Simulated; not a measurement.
# Atoms in PdS₂

PdS₂, orthorhombic, space group Pbca (No. 61); a = 5.457 Å, b = 5.518 Å and c = 7.011 Å. This is the relaxed structure, by LDA.

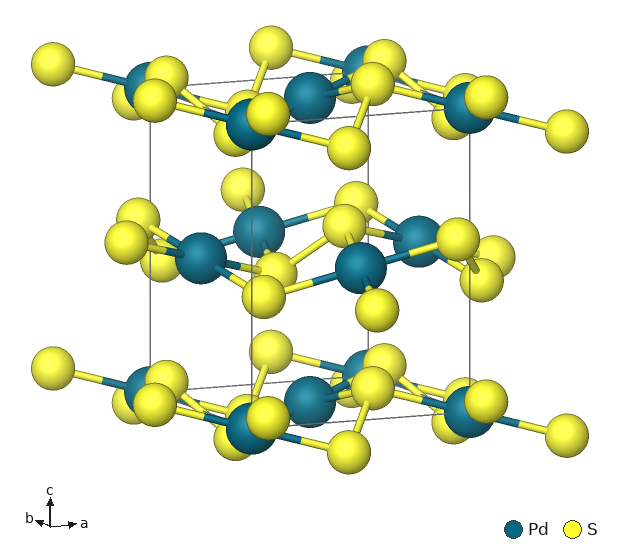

The frame is the conventional cell. Atoms beyond the cell are drawn where they complete the neighbours of those inside.

**How many S atoms surround each Pd, and how are they arranged?** Four S, in a flat square, 2.30–2.31 Å away.

**And seen from S: to which atoms is it bound?** To two Pd and one S.

Measured cost: 2.1 min on 4 threads of Arm Neoverse V1, shared host (cell relaxation, LDA, PdS2, 12 atoms, k-mesh 6×6×4, cutoff 420 eV).
